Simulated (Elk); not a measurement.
# AlN (F-43m): optical spectra by all-electron TDDFT kernels and BSE

Wanted: ε₂ and ε(0) of AlN (F-43m) at five levels, with cost.

Calculated with Elk 11.2.3 (patched build); PBE with a scissors shift, linear response and BSE, all-electron APW+lo.

**1. The structure**

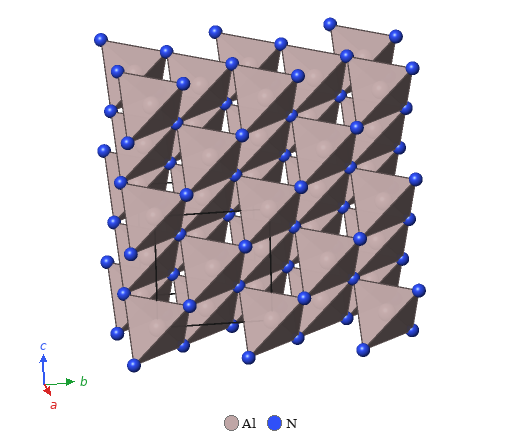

Start, viewed slightly off an axis; aluminium light grey, nitrogen blue. 1×2×2 cells are drawn. This picture shows the conventional cell, with its axes. Some periodic images of atoms are drawn too.

Coordinates:

```cif
data_structure
_symmetry_space_group_name_H-M 'P 1'
_symmetry_Int_Tables_number 1
_cell_length_a 3.0886
_cell_length_b 3.0886
_cell_length_c 3.0886
_cell_angle_alpha 60.000
_cell_angle_beta 60.000
_cell_angle_gamma 60.000
_cell_volume 20.83
loop_
_atom_site_label
_atom_site_type_symbol
_atom_site_fract_x
_atom_site_fract_y
_atom_site_fract_z
_atom_site_occupancy
Al1 Al 0.00000 0.00000 0.00000 1
N2 N 0.75000 0.75000 0.75000 1
```

The cell and positions are those that the Materials Project relaxed with its own functionals (PBE, PBE+U or r2SCAN), kept fixed. This is not the form that AlN usually takes at ambient conditions.

**2. Ground state**

The input, elk.in:

```
tasks
  0

xctype
  20

rgkmax
  8.5

gmaxvr
  18.0

lmaxapw
  10

lmaxo
  8

nxlo
  2

lorbcnd
  .true.

autolinengy
  .true.

tshift
  .false.

ngridk
  8 8 8

swidth
  0.0005

maxscl
  80

sppath
  './'

avec
  -0.0000000000 4.1271496856 4.1271496856
  4.1271496856 -0.0000000000 4.1271496856
  4.1271496856 4.1271496856 -0.0000000000

atoms
  2
  'Al.in'
  1
  0.0000000000 0.0000000000 0.0000000000
  'N.in'
  1
  0.7500000000 0.7500000000 0.7500000000
```

Started as:

```bash
> OMP_NUM_THREADS=4 elk > log
```

Numbers of over 12 decimals in the logs are rounded to 6 here.

The log of the run:

```text
┌─────────────────────────┐
│ Elk code version 11.2.3 │
└─────────────────────────┘

All units are atomic (Hartree, Bohr, etc.)

┌─────────────────────────────────────────────────┐
│ Ground-state run starting from atomic densities │
└─────────────────────────────────────────────────┘

Lattice vectors :
  -0.000000000       4.127149686       4.127149686
   4.127149686      -0.000000000       4.127149686
   4.127149686       4.127149686      -0.000000000

Reciprocal lattice vectors :
 -0.7612015296      0.7612015296      0.7612015296
  0.7612015296     -0.7612015296      0.7612015296
  0.7612015296      0.7612015296     -0.7612015296

Unit cell volume      :    140.5984901
Brillouin zone volume :    1.764245215

Muffin-tin inner radius fraction :   0.1000000000E-01

Nuclei treated as point charges

Species : 1 (Al)
 parameters loaded from : Al.in
 name : aluminium
 nuclear charge    :   -13.00000000
 electronic charge :    13.00000000
 atomic mass :    49184.33496
 muffin-tin radius :    1.938319060
 number of radial points in muffin-tin :    793
 inner part over the whole radius :   0.9825982883E-02
 number on inner part of muffin-tin    :    550
 approximate nuclear radius :   0.5839653600E-04
 number of mesh points to nuclear radius :    246
 atomic positions (lattice), magnetic fields (Cartesian) :
  1 :   0.00000000  0.00000000  0.00000000    0.00000000  0.00000000  0.00000000

Species : 2 (N)
 parameters loaded from : N.in
 name : nitrogen
 nuclear charge    :   -7.000000000
 electronic charge :    7.000000000
 atomic mass :    25532.65216
 muffin-tin radius :    1.585897413
 number of radial points in muffin-tin :    593
 inner part over the whole radius :   0.9826598914E-02
 number on inner part of muffin-tin    :    405
 approximate nuclear radius :   0.4939692610E-04
 number of mesh points to nuclear radius :    171
 atomic positions (lattice), magnetic fields (Cartesian) :
  1 :   0.75000000  0.75000000  0.75000000    0.00000000  0.00000000  0.00000000

Total number of atoms per unit cell :    2
Total muffin-tin volume :    47.21212771
 ratio of muffin-tin to unit cell volume :   0.3357939881

Spin treatment :
 spin-unpolarised

Number of Bravais lattice symmetries :   48
Number of crystal symmetries         :   24
Crystal has no inversion symmetry
Complex Hermitian eigensolver will be used

k-point grid :      8     8     8
k-point offset :    0.000000000       0.000000000       0.000000000
k-point set is reduced with full crystal symmetry group
Total number of k-points :       43

Muffin-tin radius times maximum |G+k| :    8.500000000
 using average radius
Maximum |G+k| for APW functions       :    4.823767249
Maximum (1/2)|G+k|²                   :    11.63436524
Maximum |G| for potential and density :    18.00000000
Constant for pseudocharge density :    9
 order of it for each species :   16  16
[...]
sum of occupied eigenvalues :     -158.32656400608
 electron kinetic            :      299.23732727404
 core electron kinetic       :      225.06160202120
 Coulomb                     :     -571.25073008191
 Coulomb potential           :     -420.77361784382
 nuclear-nuclear             :     -69.385191095200
 electron-nuclear            :     -584.83605236064
 Hartree                     :      82.970513373938
 Madelung                    :     -360.86392116000
 xc potential                :     -36.790273436304
 exchange                    :     -25.170263751763
 correlation                 :    -0.739251
 electron entropic           :    -0.10235667750150E-11
 total energy                :     -297.92291734647

Difference between fixed linearisation and Fermi energies (dlefe) :  -0.7376013406E-01

Density of states at Fermi energy :   0.1999999881E-06
 (states/Hartree/unit cell)

Estimated indirect band gap :   0.2261559702
 from k-point 1 to k-point 1
Estimated direct band gap   :   0.2261559702
 at k-point 1

Charges :
 core                        :    6.000000000
 valence                     :    14.00000000
 interstitial                :    2.559699311
 muffin-tins (core leakage)
  species : 1 (Al)
   atom 1                    :    10.77135821     (  0.1976735038E-02)
  species : 2 (N)
   atom 1                    :    6.668942475     (  0.1508665122E-05)
 total in muffin-tins        :    17.44030069
 total calculated charge     :    19.99814170
 total charge                :    20.00000000
 error                       :   0.1858303352E-02

[... loops left out ...]

┌──────────────────┐
│ Loop number : 16 │
└──────────────────┘

Energies :
 Fermi                       :     0.230067
 sum of occupied eigenvalues :     -156.00093830195
 electron kinetic            :      298.07106958758
 core electron kinetic       :      225.00806618257
 Coulomb                     :     -570.12634031270
 Coulomb potential           :     -421.02098853824
 nuclear-nuclear             :     -69.385191095200
 electron-nuclear            :     -582.29058842578
 Hartree                     :      81.549439208280
 Madelung                    :     -359.61584604358
 xc potential                :     -33.051019351285
 exchange                    :     -24.877358780371
 correlation                 :    -0.749827
 electron entropic           :    -0.10125340614122E-11
 total energy                :     -297.68245605911

Difference between fixed linearisation and Fermi energies (dlefe) :  -0.9812840044E-01

Density of states at Fermi energy :   0.2000017093E-06
 (states/Hartree/unit cell)

Estimated indirect band gap :   0.1219879149
 from k-point 1 to k-point 27
Estimated direct band gap   :   0.1541456003
 at k-point 1

Charges :
 core                        :    6.000000000
 valence                     :    14.00000000
 interstitial                :    2.968709587
 muffin-tins (core leakage)
  species : 1 (Al)
   atom 1                    :    10.96353047     (  0.1885106290E-02)
  species : 2 (N)
   atom 1                    :    6.067759947     (  0.1586598338E-05)
 total in muffin-tins        :    17.03129041
 total calculated charge     :    19.99820243
 total charge                :    20.00000000
 error                       :   0.1797570007E-02

┌──────────────────────────────┐
│ Self-consistent loop stopped │
└──────────────────────────────┘

Warning : core states of species 1 leak from the muffin-tin :   0.1885106290E-02

Wrote STATE.OUT
```

Elapsed: 27 s, on 4 threads of Arm Neoverse V1, shared host; peak memory 0.12 GiB; 97 s of CPU time.

Gap 3.32 eV, least direct gap 4.19 eV on this mesh.

**3. TB09 potential**

The TB09 potential is fitted to give wider gaps than a GGA at the cost of a density functional; the difference of the two least direct gaps sets the scissors shift.

elk.in, as its differences from that of step 2:

```diff
@@ -4,3 +4,3 @@
 xctype
-  20
+  100 208 12
 
@@ -18,9 +18,3 @@
 
-nxlo
-  2
-
 lorbcnd
-  .true.
-
-autolinengy
   .true.
@@ -37,3 +31,12 @@
 maxscl
-  80
+  35
+
+mixtype
+  3
+
+epspot
+  1.e-5
+
+epsengy
+  1.0
```

Started as:

```bash
> OMP_NUM_THREADS=4 elk > log
```

The log of the run:

```text
┌─────────────────────────┐
│ Elk code version 11.2.3 │
└─────────────────────────┘

All units are atomic (Hartree, Bohr, etc.)

┌─────────────────────────────────────────────────┐
│ Ground-state run starting from atomic densities │
└─────────────────────────────────────────────────┘

Lattice vectors :
  -0.000000000       4.127149686       4.127149686
   4.127149686      -0.000000000       4.127149686
   4.127149686       4.127149686      -0.000000000

Reciprocal lattice vectors :
 -0.7612015296      0.7612015296      0.7612015296
[...]
muffin-tins (core leakage)
  species : 1 (Al)
   atom 1                    :    10.89201890     (  0.1465060200E-02)
  species : 2 (N)
   atom 1                    :    6.166100565     (  0.1312995249E-05)
 total in muffin-tins        :    17.05811947
 total calculated charge     :    19.99864621
 total charge                :    20.00000000
 error                       :   0.1353789141E-02

Tran-Blaha '09 constant c :    1.294338032

┌──────────────────────────────┐
│ Self-consistent loop stopped │
└──────────────────────────────┘

Warning : core states of species 1 leak from the muffin-tin :   0.1465060200E-02

Wrote STATE.OUT
[key lines of the parts left out:]
total energy                :     -271.85102966427
```

Run time: 66 s. Hardware: 4 threads; peak memory 0.13 GiB.

Gap 4.89 eV, least direct gap 5.54 eV on this mesh. The potential's own target was not met, but the gap had settled. The shift taken is 1.342 eV.

**4. Shifted mesh for spectra**

Spectra converge faster on a mesh shifted off the symmetry points, so the states are solved again there.

elk.in, as its differences from that of step 3:

```diff
@@ -4,3 +4,3 @@
 xctype
-  100 208 12
+  20
 
@@ -18,3 +18,9 @@
 
+nxlo
+  2
+
 lorbcnd
+  .true.
+
+autolinengy
   .true.
@@ -25,3 +31,3 @@
 ngridk
-  8 8 8
+  4 4 4
 
@@ -31,12 +37,9 @@
 maxscl
-  35
+  80
 
-mixtype
-  3
+vkloff
+  0.05 0.15 0.25
 
-epspot
-  1.e-5
-
-epsengy
-  1.0
+nempty
+  10
```

Started as:

```bash
> OMP_NUM_THREADS=4 elk > log
```

The log of the run:

```text
┌─────────────────────────┐
│ Elk code version 11.2.3 │
└─────────────────────────┘

All units are atomic (Hartree, Bohr, etc.)

┌─────────────────────────────────────────────────┐
│ Ground-state run starting from atomic densities │
└─────────────────────────────────────────────────┘

Lattice vectors :
  -0.000000000       4.127149686       4.127149686
   4.127149686      -0.000000000       4.127149686
   4.127149686       4.127149686      -0.000000000

Reciprocal lattice vectors :
 -0.7612015296      0.7612015296      0.7612015296
[...]
interstitial                :    2.967016563
 muffin-tins (core leakage)
  species : 1 (Al)
   atom 1                    :    10.96311695     (  0.1884710221E-02)
  species : 2 (N)
   atom 1                    :    6.069866487     (  0.1587051130E-05)
 total in muffin-tins        :    17.03298344
 total calculated charge     :    19.99819225
 total charge                :    20.00000000
 error                       :   0.1807751263E-02

┌──────────────────────────────┐
│ Self-consistent loop stopped │
└──────────────────────────────┘

Warning : core states of species 1 leak from the muffin-tin :   0.1884710221E-02

Wrote STATE.OUT
[key lines of the parts left out:]
total energy                :     -297.68168550215
```

It took 38 s on 4 threads; peak memory 0.13 GiB.

Gap 3.48 eV, least direct gap 4.44 eV on this mesh.

**5. Independent particles**

The simplest spectrum: a sum over transitions, no local fields.

elk.in, as its differences from that of step 4:

```diff
@@ -1,3 +1,4 @@
 tasks
-  0
+  120
+  121
 
@@ -33,8 +34,2 @@
 
-swidth
-  0.0005
-
-maxscl
-  80
-
 vkloff
@@ -44,2 +39,20 @@
   10
+
+swidth
+  0.00551
+
+scissor
+  0.04930
+
+gmaxrf
+  2.5
+
+wplot
+  290 100 0
+  0.0 0.5342
+
+optcomp
+  1 1
+  2 2
+  3 3
```

Started as:

```bash
> OMP_NUM_THREADS=4 elk > log
```

The log of the run:

```text
┌─────────────────────────────────┐
│ Elk code version 11.2.3 started │
└─────────────────────────────────┘

Info(readinput): the functional depends on the density's gradient
 muffin-tin radial points multiplied by    2.00000
 (not where nrmtscf is given)

┌────────────────────┐
│ Current task : 120 │
└────────────────────┘
Info(checkmt): changed muffin-tin radius of species 1 (Al) from   2.2000 to   1.9383
Info(checkmt): changed muffin-tin radius of species 2 (N) from   1.8000 to   1.5859

Info(genpmat): 1 of 64 k-points
Info(genpmat): 2 of 64 k-points
[... further progress lines ...]

Info(writepmat):
 momentum matrix elements written to file PMAT.OUT

┌────────────────────┐
│ Current task : 121 │
└────────────────────┘
Info(dielectric): 1 of 64 k-points
Info(dielectric): 2 of 64 k-points
[... further progress lines ...]

Info(dielectric):
 dielectric tensor written to EPSILON_ij.OUT
 optical conductivity written to SIGMA_ij.OUT
 for components
  i = 1, j = 1
  i = 2, j = 2
  i = 3, j = 3

┌──────────────────┐
│ Elk code stopped │
└──────────────────┘
```

Elapsed: 1.2 s, on 4 threads; peak memory 0.08 GiB.

ε(0) = 4.53, tallest peak 12.5 at 8.32 eV.

**6. RPA with local fields**

Local fields come in through the Hartree kernel.

elk.in, as its differences from that of step 5:

```diff
@@ -1,4 +1,3 @@
 tasks
-  120
-  121
+  320
 
@@ -47,3 +46,3 @@
 gmaxrf
-  2.5
+  1.5
 
@@ -57,2 +56,5 @@
   3 3
+
+fxctype
+  1
```

Started as:

```bash
> OMP_NUM_THREADS=4 elk > log
```

The log of the run:

```text
┌─────────────────────────────────┐
│ Elk code version 11.2.3 started │
└─────────────────────────────────┘

Info(readinput): the functional depends on the density's gradient
 muffin-tin radial points multiplied by    2.00000
 (not where nrmtscf is given)

┌────────────────────┐
│ Current task : 320 │
└────────────────────┘
Info(checkmt): changed muffin-tin radius of species 1 (Al) from   2.2000 to   1.9383
Info(checkmt): changed muffin-tin radius of species 2 (N) from   1.8000 to   1.5859
Info(tddftlr): 1 of 64 k-points
Info(tddftlr): 2 of 64 k-points
[... further progress lines ...]

Info(tddftlr):
 Dielectric tensor written to EPSILON_TDDFT_ij.OUT
 Inverse written to EPSINV_TDDFT_ij.OUT
 Macroscopic part written to EPSM_TDDFT_ij.OUT
 for components
  i = 1, j = 1
  i = 2, j = 2
  i = 3, j = 3

 Faraday angle parameters Δδ and Δβ written to FARADAY.OUT
 MOKE Kerr angle written to KERR_TDDFT.OUT
 Magnetic linear dichroism (MLD) spectrum written to MLD.OUT

 Note that the q-vector is zero and therefore the head of the
 tensor is a 3 × 3 matrix and the wings are 3 × ngrf matrices

┌──────────────────┐
│ Elk code stopped │
└──────────────────┘
```

Wall time 2.3 s (4 threads); peak memory 0.09 GiB; 8.1 s of CPU time.

ε(0) = 4.28, tallest peak 11.5 at 8.32 eV.

**7. Bootstrap kernel**

The bootstrap kernel is long-ranged and tied to the screening, and can bind an exciton.

elk.in, as its differences from that of step 6:

```diff
@@ -58,3 +58,3 @@
 fxctype
-  1
+  210
```

Started as:

```bash
> OMP_NUM_THREADS=4 elk > log
```

The log of the run:

```text
┌─────────────────────────────────┐
│ Elk code version 11.2.3 started │
└─────────────────────────────────┘

Info(readinput): the functional depends on the density's gradient
 muffin-tin radial points multiplied by    2.00000
 (not where nrmtscf is given)

┌────────────────────┐
│ Current task : 320 │
└────────────────────┘
Info(checkmt): changed muffin-tin radius of species 1 (Al) from   2.2000 to   1.9383
Info(checkmt): changed muffin-tin radius of species 2 (N) from   1.8000 to   1.5859
Info(tddftlr): 1 of 64 k-points
Info(tddftlr): 2 of 64 k-points
[... further progress lines ...]
Info(tddftlr): done 10 bootstrap iterations
 head of matrix v⁻¹⸍² f_xc v⁻¹⸍² :   0.1831023636
  multiplied by -4π gives α :   -2.300932161

Info(tddftlr):
 Dielectric tensor written to EPSILON_TDDFT_ij.OUT
 Inverse written to EPSINV_TDDFT_ij.OUT
 Macroscopic part written to EPSM_TDDFT_ij.OUT
 for components
  i = 1, j = 1
  i = 2, j = 2
  i = 3, j = 3

 Faraday angle parameters Δδ and Δβ written to FARADAY.OUT
 MOKE Kerr angle written to KERR_TDDFT.OUT
 Magnetic linear dichroism (MLD) spectrum written to MLD.OUT

 Note that the q-vector is zero and therefore the head of the
 tensor is a 3 × 3 matrix and the wings are 3 × ngrf matrices

┌──────────────────┐
│ Elk code stopped │
└──────────────────┘
```

Wall time 2.3 s (4 threads); peak memory 0.09 GiB; 8.2 s of CPU time.

ε(0) = 4.97, tallest peak 16.3 at 7.92 eV.

**8. Adiabatic LDA kernel**

A local kernel lacks the 1/q² term that binds excitons in a solid.

elk.in, as its differences from that of step 7:

```diff
@@ -58,3 +58,3 @@
 fxctype
-  210
+  3
```

Started as:

```bash
> OMP_NUM_THREADS=4 elk > log
```

The log of the run:

```text
┌─────────────────────────────────┐
│ Elk code version 11.2.3 started │
└─────────────────────────────────┘

Info(readinput): the functional depends on the density's gradient
 muffin-tin radial points multiplied by    2.00000
 (not where nrmtscf is given)

┌────────────────────┐
│ Current task : 320 │
└────────────────────┘
Info(checkmt): changed muffin-tin radius of species 1 (Al) from   2.2000 to   1.9383
Info(checkmt): changed muffin-tin radius of species 2 (N) from   1.8000 to   1.5859
Info(tddftlr): 1 of 64 k-points
Info(tddftlr): 2 of 64 k-points
[... further progress lines ...]

Info(tddftlr):
 Dielectric tensor written to EPSILON_TDDFT_ij.OUT
 Inverse written to EPSINV_TDDFT_ij.OUT
 Macroscopic part written to EPSM_TDDFT_ij.OUT
 for components
  i = 1, j = 1
  i = 2, j = 2
  i = 3, j = 3

 Faraday angle parameters Δδ and Δβ written to FARADAY.OUT
 MOKE Kerr angle written to KERR_TDDFT.OUT
 Magnetic linear dichroism (MLD) spectrum written to MLD.OUT

 Note that the q-vector is zero and therefore the head of the
 tensor is a 3 × 3 matrix and the wings are 3 × ngrf matrices

┌──────────────────┐
│ Elk code stopped │
└──────────────────┘
```

Elapsed: 2.9 s, on 4 threads; peak memory 0.09 GiB.

ε(0) = 4.38, tallest peak 11.8 at 8.32 eV.

**9. Inverse dielectric matrix**

The static inverse dielectric matrix screens the electron-hole attraction in the next steps.

elk.in, as its differences from that of step 8:

```diff
@@ -1,3 +1,3 @@
 tasks
-  320
+  180
 
@@ -46,3 +46,3 @@
 gmaxrf
-  1.5
+  2.5
 
@@ -56,5 +56,2 @@
   3 3
-
-fxctype
-  3
```

Started as:

```bash
> OMP_NUM_THREADS=4 elk > log
```

The log of the run:

```text
┌─────────────────────────────────┐
│ Elk code version 11.2.3 started │
└─────────────────────────────────┘

Info(readinput): the functional depends on the density's gradient
 muffin-tin radial points multiplied by    2.00000
 (not where nrmtscf is given)

┌────────────────────┐
│ Current task : 180 │
└────────────────────┘
Info(checkmt): changed muffin-tin radius of species 1 (Al) from   2.2000 to   1.9383
Info(checkmt): changed muffin-tin radius of species 2 (N) from   1.8000 to   1.5859

Info(epsinv): 1 of 10 q-points
Info(epsinv): 2 of 10 q-points
[... further progress lines ...]

Info(writeepsinv):
 inverse RPA dielectric function, ϵ⁻¹(G,G',q,w), written to EPSINV.OUT

┌──────────────────┐
│ Elk code stopped │
└──────────────────┘
```

The job ended after 27 s (4 threads; peak memory 0.09 GiB; 1.7 min of CPU time).

(Continued in part 2 of 2.)

[Paths, hosts, dates, memory and timing lines, banners, echoed tables and standing remarks are left out of the program output.]

[Logs are printed without paths, hosts, clocks, repeated set-up lines and the standing remarks that a program may print on its own settings, such as how far it seeks lower states.]

[Runs of the session that timed out or met a known fault of the program may be left out.]

[Hosts, paths, dates, database ids (printed as entryN), source tags and the programs' standing remarks are cut or masked in the printed files.]
